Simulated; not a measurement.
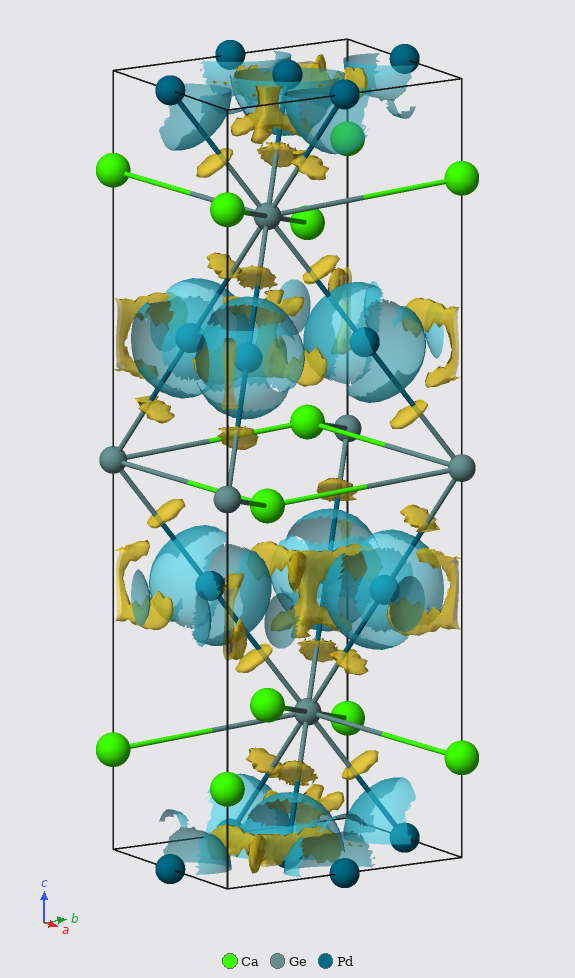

Ca₂GePd₃. Density of the crystal less the sum of free-atom densities: yellow surfaces at +0.05 and cyan ones at −0.05 e/Å³, in the conventional cell seen slightly off an axis (the regions close to the nuclei are left out). Cores are masked to 1.0 Å (Ca), 0.8 Å (Ge) and 0.9 Å (Pd).

Space group R-3m; the calculation finds a residual pressure of about 2 GPa at this fixed cell. The cell comes from a database of computed structures, not from a measurement.

Computed with DFT PBE, scalar-relativistic, plane waves, PAW.

Core electrons are frozen (PAW), so the fields are smoothed inside the atomic spheres.

```yaml
crystal:
  lattice:
    - [5.61138, 0.00000, 0.00000]
    - [-2.80569, 4.85960, 0.00000]
    - [0.00000, 0.00000, 12.37494]
  atoms:
    - { symbol: Ca, position: [0.66667, 0.33333, 0.20538] }
    - { symbol: Ca, position: [0.33333, 0.66667, 0.53872] }
    - { symbol: Ca, position: [0.00000, 0.00000, 0.87205] }
    - { symbol: Ca, position: [0.00000, 0.00000, 0.12795] }
    - { symbol: Ca, position: [0.66667, 0.33333, 0.46128] }
    - { symbol: Ca, position: [0.33333, 0.66667, 0.79462] }
    - { symbol: Ge, position: [0.33333, 0.66667, 0.16667] }
    - { symbol: Ge, position: [0.00000, 0.00000, 0.50000] }
    - { symbol: Ge, position: [0.66667, 0.33333, 0.83333] }
    - { symbol: Pd, position: [0.50000, 0.00000, 0.00000] }
    - { symbol: Pd, position: [0.16667, 0.33333, 0.33333] }
    - { symbol: Pd, position: [0.83333, 0.66667, 0.66667] }
    - { symbol: Pd, position: [0.00000, 0.50000, 0.00000] }
    - { symbol: Pd, position: [0.66667, 0.83333, 0.33333] }
    - { symbol: Pd, position: [0.33333, 0.16667, 0.66667] }
    - { symbol: Pd, position: [0.50000, 0.50000, 0.00000] }
    - { symbol: Pd, position: [0.16667, 0.83333, 0.33333] }
    - { symbol: Pd, position: [0.83333, 0.16667, 0.66667] }
```

Where does charge go when the atoms form this crystal?

Answer. Ge–Pd (2.62 Å): Δρ is +0.05 e/Å³ at the midpoint.
- Pd–Pd (2.81 Å): Δρ is +0.05 e/Å³ at the midpoint.
- Ca–Pd (3.01 Å): Δρ is +0.02 e/Å³ at the midpoint.
- Ca–Ca (3.17 Å): Δρ is −0.04 e/Å³ at the midpoint.
- Over the whole cell, outside the masked cores, the largest gain, 0.05 e/Å³, lies 1.2 Å from a germanium nucleus and 1.4 Å from a palladium one, and the largest loss lies at the edge of the masked core of Pd.
- The rearranged charge, half the integral of |Δρ|, is about 0.28 e an atom.
- Bader charges: Ca +1.29, Ge −0.24 and Pd −0.78 e. Among metals such charges hang on how the charge between the atoms is shared out.

Run time: 55 s on 2 threads of Arm Neoverse N1, with other jobs on the host, peak memory 0.62 GiB.
